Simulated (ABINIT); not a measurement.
CdS (Hawleyite), treated twice.

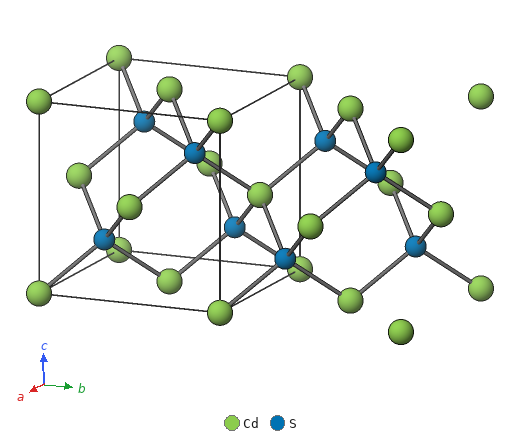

The structure (cadmium green, sulfur blue). Bonds to atoms that aren't drawn are left out. 1×2×1 conventional cells are drawn. Some periodic images of atoms are drawn too.

```
Cd S
1.0
     0.00000    2.95820    2.95820
     2.95820    0.00000    2.95820
     2.95820    2.95820    0.00000
Cd S
1 1
Direct
  0.00000 0.00000 0.00000
  0.25000 0.25000 0.25000
```

 The runs that relaxed it are not among those shown.

The first (ABINIT, G0W0 on PBE, norm-conserving files, 4×4×4 mesh, 148 bands, screening to 163.3 eV, Godby-Needs plasmon pole) moved the gap on the mesh from 1.05 eV to 1.98 eV.

Question: What gap does the second give (ABINIT, evGW on PBE, norm-conserving files, 4×4×4 mesh, 148 bands, screening to 163.3 eV, Godby-Needs plasmon pole, carried to self-consistency)?

2.44 eV, that is +0.46 eV from the first. Updating W too weakens the screening and widens the gap further.

The 4×4×4 mesh is coarse for this cell, which bears on the long-range parts of exchange and screening.

In the updated screening the q = 0 part is built from Kohn-Sham bands under a rigid shift, the other q from the quasiparticle levels.

Wall times in the study that this comes from, which may hold more runs than are used here (ABINIT, PBE, CdS, 2 atoms, cutoff 47 Ha), all on 4 MPI ranks of Arm Neoverse V1, shared host:

| run | k-mesh | bands | screening cutoff | frequencies | runs | wall time |
| --- | --- | --- | --- | --- | --- | --- |
| SCF | 6×6×6 | – | – | – | 1 | 22 s |
| states at fixed density | 4×4×4 | 162 | – | – | 1 | 77 s |
| screening | 4×4×4 | 148 | 6 Ha | plasmon pole | 1 | 78 s |
| G0W0 self-energy | 4×4×4 | 148 | 6 Ha | plasmon pole | 1 | 11 s |
| screening, one cycle | 4×4×4 | 148 | 6 Ha | plasmon pole | 6 | 12 to 68 s each |
| evGW self-energy, one cycle | 4×4×4 | 148 | 6 Ha | plasmon pole | 3 | 6.6 min each |

Each time is that of one step. Some steps read the files of earlier runs, which need not all be listed here.

[Paths, hosts, dates, memory and timing lines, banners, echoed tables and standing remarks are left out of the program output.]

[Logs are printed without paths, hosts, clocks, repeated set-up lines and the standing remarks that a program may print on its own settings, such as how far it seeks lower states.]

[Runs of the session that timed out or met a known fault of the program may be left out.]

[Hosts, paths, dates, database ids (printed as entryN), source tags and the programs' standing remarks are cut or masked in the printed files.]

[G0W0 gaps are taken among the corrected bands and points alone; a level outside them can change the order at an edge.]

[Where the unnamed code stands beside ABINIT at settings called matched, ABINIT's density can come from a denser mesh and the files from another edition; pairs whose starting gaps differed by over 0.03 eV were left out, so agreement reads better than it is.]
